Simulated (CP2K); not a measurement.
# C2H8Si (dimethylsilane): PBE/TZV2P-MOLOPT-PBE-GTH (core potential)

Aim: the energy change on altering one bond length of C2H8Si (dimethylsilane) at PBE/TZV2P-MOLOPT-PBE-GTH (core potential), from 2 runs. 

Program for the calculation: CP2K 2026.2.

**What was measured.**

From NIST CCCBDB, for the gas: dipole moment 0.75 D.

How close the calculation comes is told below.

## Step 1: The molecule

The species is C2H8Si (11 atoms), meant as a singlet with charge 0. As SMILES, `C[SiH2]C`. The shape is that of a PBE0-D4/def2-TZVP optimisation.

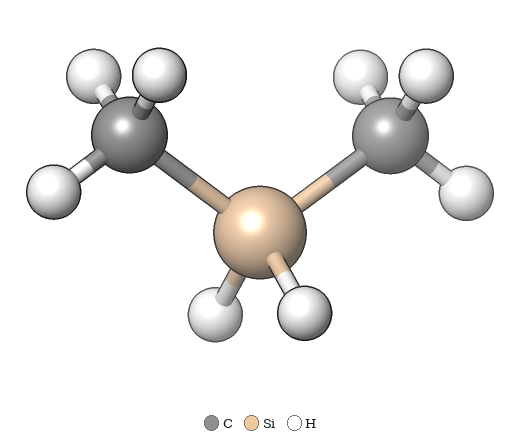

The structure, seen from a chosen angle (carbon grey, silicon light orange, hydrogen white).

## Step 2: A single-point energy at PBE/TZV2P-MOLOPT-PBE-GTH (core potential)

Contents of qs.inp:

```
&GLOBAL
    PROJECT qs
    RUN_TYPE ENERGY
    PRINT_LEVEL MEDIUM
&END

&FORCE_EVAL
    METHOD QUICKSTEP
    &DFT
        BASIS_SET_FILE_NAME BASIS_MOLOPT_UZH
        POTENTIAL_FILE_NAME POTENTIAL_UZH
        &QS
            METHOD GPW
            EPS_DEFAULT 1.0E-10
        &END
        &MGRID
            CUTOFF 400
            REL_CUTOFF 50
            NGRIDS 4
        &END
        &POISSON
            PERIODIC NONE
            POISSON_SOLVER MULTIPOLE
        &END
        &SCF
            SCF_GUESS ATOMIC
            EPS_SCF 1.0E-06
            MAX_SCF 100
            ADDED_MOS 10
            &DIAGONALIZATION
                ALGORITHM STANDARD
            &END
            &MIXING
                METHOD PULAY_MIXING
                ALPHA 0.4
                NBUFFER 8
            &END
        &END
        &XC
            &XC_FUNCTIONAL PBE
            &END
        &END
        &PRINT
            &MOMENTS
                PERIODIC F
                REFERENCE COM
                MAX_MOMENT 1
            &END
            &MO ON
                ENERGIES T
                OCCUPATION_NUMBERS T
                NDIGITS 6
                &EACH
                    QS_SCF 0
                &END
                ADD_LAST NUMERIC
            &END
            &HIRSHFELD OFF
            &END
        &END
    &END
    &SUBSYS
        &CELL
            ABC 11.1 10.2 10
            PERIODIC NONE
        &END
        &COORD
            C      4.478600     6.026850     4.217550
            Si     5.219600     4.406450     4.791150
            C      6.875400     4.667350     5.624450
            H      3.513000     5.866550     3.732650
            H      5.137100     6.524250     3.500950
            H      4.323900     6.704550     5.060850
            H      5.388900     3.495450     3.622650
            H      4.283700     3.740350     5.742050
            H      7.587000     5.134850     4.939150
            H      7.301400     3.717650     5.956150
            H      6.773600     5.314850     6.499050
        &END
        &KIND C
            BASIS_SET TZV2P-MOLOPT-PBE-GTH-q4
            POTENTIAL GTH-PBE-q4
        &END
        &KIND Si
            BASIS_SET TZV2P-MOLOPT-PBE-GTH-q4
            POTENTIAL GTH-PBE-q4
        &END
        &KIND H
            BASIS_SET TZV2P-MOLOPT-PBE-GTH-q1
            POTENTIAL GTH-PBE-q1
        &END
    &END
&END
```

The run is started by

```
$ OMP_NUM_THREADS=1 cp2k.psmp -i qs.inp > qs.out 2>&1
```

The program printed:

```text
CP2K| version string:                                       CP2K version 2026.2
[...]
 GLOBAL| Method name                                                        CP2K
[...]
 GLOBAL| Run type                                                         ENERGY
[...]
 DFT| Spin restricted Kohn-Sham (RKS) calculation                            RKS
 DFT| Multiplicity                                                             1
[...]
 DFT| Charge                                                                   0
[...]
 FUNCTIONAL| PBE:
 QS| Method:                                                                 GPW
[...]
 QS| Density cutoff [a.u.]:                                                200.0
[...]
 QS| Relative density cutoff [a.u.]:                                        25.0
[...]
                             - Atoms:                                         11
[...]
                             - Spherical basis functions:                    199
[...]
 Number of electrons:                                                         20
[...]
     1 NoMix/Diag. 0.40E+00    2.3     0.72794377       -19.3885294046 -1.94E+01
[...]
    18 Pulay/Diag. 0.40E+00    2.7     0.00000057       -20.0663357026  9.09E-07
  *** SCF run converged in    18 steps ***
[...]
  Overlap energy of the core charge distribution:               0.00000180917919
  Self energy of the core charge distribution:                -48.17225560748502
  Core Hamiltonian energy:                                     14.58568996802996
  Hartree energy:                                              21.09296435360520
  Exchange-correlation energy:                                 -7.57273622597727
  Total energy:                                               -20.06633570264794
[...]
                     Mulliken Population Analysis
 #  Atom  Element  Kind  Atomic population                           Net charge
       1     C        1          4.058121                             -0.058121
       2     Si       2          3.579545                              0.420455
       3     C        1          4.058340                             -0.058340
       4     H        3          1.001195                             -0.001195
       5     H        3          1.014828                             -0.014828
       6     H        3          1.014909                             -0.014909
       7     H        3          1.121070                             -0.121070
       8     H        3          1.121098                             -0.121098
       9     H        3          1.014781                             -0.014781
      10     H        3          1.001350                             -0.001350
      11     H        3          1.014763                             -0.014763
 # Total charge                             20.000000                  0.000000
[...]
  Dipole moment [Debye]
    X=  0.3695586E+00 Y=  0.7641704E+00 Z=  0.1050538E+00  Total=      0.8553165
 ENERGY| Total FORCE_EVAL ( QS ) energy [hartree]            -20.066335702647940
[...]
```

Wall time 53 s (1 thread of Intel Xeon Platinum 8259CL at 2.50GHz (Skylake/Cascade Lake), shared host); peak memory 1.5 GiB.

## Step 3: The distorted shape, same level

Contents of qs.inp:

```
&GLOBAL
    PROJECT qs
    RUN_TYPE ENERGY
    PRINT_LEVEL MEDIUM
&END GLOBAL

&FORCE_EVAL
    METHOD Quickstep
    &DFT
        BASIS_SET_FILE_NAME BASIS_MOLOPT_UZH
        POTENTIAL_FILE_NAME POTENTIAL_UZH
        &QS
            METHOD GPW
            EPS_DEFAULT 1.0E-10
        &END QS
        &MGRID
            CUTOFF 400
            REL_CUTOFF 50
            NGRIDS 4
        &END MGRID
        &POISSON
            PERIODIC NONE
            POISSON_SOLVER MULTIPOLE
        &END POISSON
        &SCF
            SCF_GUESS ATOMIC
            EPS_SCF 1.0E-06
            MAX_SCF 40
            &OT
                MINIMIZER DIIS
                PRECONDITIONER FULL_ALL
            &END OT
            &OUTER_SCF
                EPS_SCF 1.0E-06
                MAX_SCF 10
            &END OUTER_SCF
        &END SCF
        &XC
            &XC_FUNCTIONAL PBE
            &END XC_FUNCTIONAL
        &END XC
        &PRINT
            &MOMENTS
                PERIODIC F
                REFERENCE COM
                MAX_MOMENT 1
            &END MOMENTS
            &MO_CUBES
                NLUMO 5
                NHOMO -1
                WRITE_CUBE F
            &END MO_CUBES
            &HIRSHFELD OFF
            &END HIRSHFELD
        &END PRINT
    &END DFT
    &SUBSYS
        &CELL
            ABC 11.1 10.8 10
            PERIODIC NONE
        &END CELL
        &COORD
            C     -0.926435     0.425019    -1.335867
            Si    -0.185435    -1.195381    -0.762267
            C      1.470365    -0.934481     0.071033
            H     -1.892035     0.264719    -1.820767
            H     -0.267935     0.922419    -2.052467
            H     -1.204900     1.644900     0.182100
            H     -0.016135    -2.106381    -1.930767
            H     -1.121335    -1.861481     0.188633
            H      2.181965    -0.466981    -0.614267
            H      1.896365    -1.884181     0.402733
            H      1.368565    -0.286981     0.945633
        &END COORD
        &TOPOLOGY
            &CENTER_COORDINATES
            &END CENTER_COORDINATES
        &END TOPOLOGY
        &KIND C
            BASIS_SET TZV2P-MOLOPT-PBE-GTH-q4
            POTENTIAL GTH-PBE-q4
        &END KIND
        &KIND Si
            BASIS_SET TZV2P-MOLOPT-PBE-GTH-q4
            POTENTIAL GTH-PBE-q4
        &END KIND
        &KIND H
            BASIS_SET TZV2P-MOLOPT-PBE-GTH-q1
            POTENTIAL GTH-PBE-q1
        &END KIND
    &END SUBSYS
&END FORCE_EVAL
```

The run is started by

```
$ OMP_NUM_THREADS=1 cp2k.psmp qs.inp > qs.out
```

The program printed:

```text
CP2K| version string:                                       CP2K version 2026.2
[...]
 GLOBAL| Method name                                                        CP2K
[...]
 GLOBAL| Run type                                                         ENERGY
[...]
 DFT| Spin restricted Kohn-Sham (RKS) calculation                            RKS
 DFT| Multiplicity                                                             1
[...]
 DFT| Charge                                                                   0
[...]
 FUNCTIONAL| PBE:
 QS| Method:                                                                 GPW
[...]
 QS| Density cutoff [a.u.]:                                                200.0
[...]
 QS| Relative density cutoff [a.u.]:                                        25.0
[...]
                             - Atoms:                                         11
[...]
                             - Spherical basis functions:                    199
[...]
 Number of electrons:                                                         20
[...]
     1 OT DIIS     0.15E+00    2.4     0.11610359       -17.5205078272 -1.75E+01
[...]
     2 OT DIIS     0.15E+00    2.6     0.00000073       -19.9480183073 -6.67E-10
  *** SCF run converged in     2 steps ***
[...]
  Overlap energy of the core charge distribution:               0.00000151153017
  Self energy of the core charge distribution:                -48.17225560748502
  Core Hamiltonian energy:                                     14.22851294087944
  Hartree energy:                                              21.40142700278234
  Exchange-correlation energy:                                 -7.40570415499777
  Total energy:                                               -19.94801830729084
[...]
                     Mulliken Population Analysis
 #  Atom  Element  Kind  Atomic population                           Net charge
       1     C        1          4.138751                             -0.138751
       2     Si       2          3.594648                              0.405352
       3     C        1          4.048694                             -0.048694
       4     H        3          0.975276                              0.024724
       5     H        3          0.989138                              0.010862
       6     H        3          0.995139                              0.004861
       7     H        3          1.116387                             -0.116387
       8     H        3          1.116409                             -0.116409
       9     H        3          1.016266                             -0.016266
      10     H        3          1.002517                             -0.002517
      11     H        3          1.006775                             -0.006775
 # Total charge                             20.000000                  0.000000
[...]
  Dipole moment [Debye]
    X=  0.5837944E+00 Y=  0.5212445E-01 Z= -0.4635272E+00  Total=      0.7472552
[...]
 WARNING : did not converge in ot_eigensolver
 number of iterations          299  exceeded maximum
 current gradient / target gradient   7.5491590541352783E-005  /    1.0000000000000001E-005
[...]
 HOMO - LUMO gap [eV] :    4.049688
 ENERGY| Total FORCE_EVAL ( QS ) energy [hartree]            -19.948018307290837
[...]
```

Run time: 1.9 min. Hardware: 1 thread of Intel Xeon Platinum 8259CL at 2.50GHz (Skylake/Cascade Lake), shared host; peak memory 0.96 GiB.

## Step 4: Outcome

Level: PBE/TZV2P-MOLOPT-PBE-GTH (core potential).

| quantity | value |
| --- | --- |
| first shape: total energy | -20.06634 Eh |
| first shape: dipole moment | 0.86 D |
| first shape: HOMO energy | -7.47 eV |
| first shape: LUMO energy | 0.26 eV |
| first shape: HOMO–LUMO gap | 7.73 eV |
| distorted shape: total energy | -19.94802 Eh |
| distorted shape: dipole moment | 0.75 D |
| distorted shape: HOMO energy | -6.96 eV |
| distorted shape: LUMO energy | -2.91 eV |
| distorted shape: HOMO–LUMO gap | 4.05 eV |
| energy change with the C1–H6 bond stretched from 1.093 to 1.967 Å | 3.220 eV |

What this shows: With the C1–H6 bond stretched from 1.093 to 1.967 Å the energy rises by 3.22 eV (74 kcal/mol). The first shape isn't relaxed at this level, so the change isn't measured from a minimum. A restricted reference can't describe the breaking bond well at this length. The measured dipole moment is 0.75 D (NIST CCCBDB); the computed value is 0.11 D (14 %) too high.
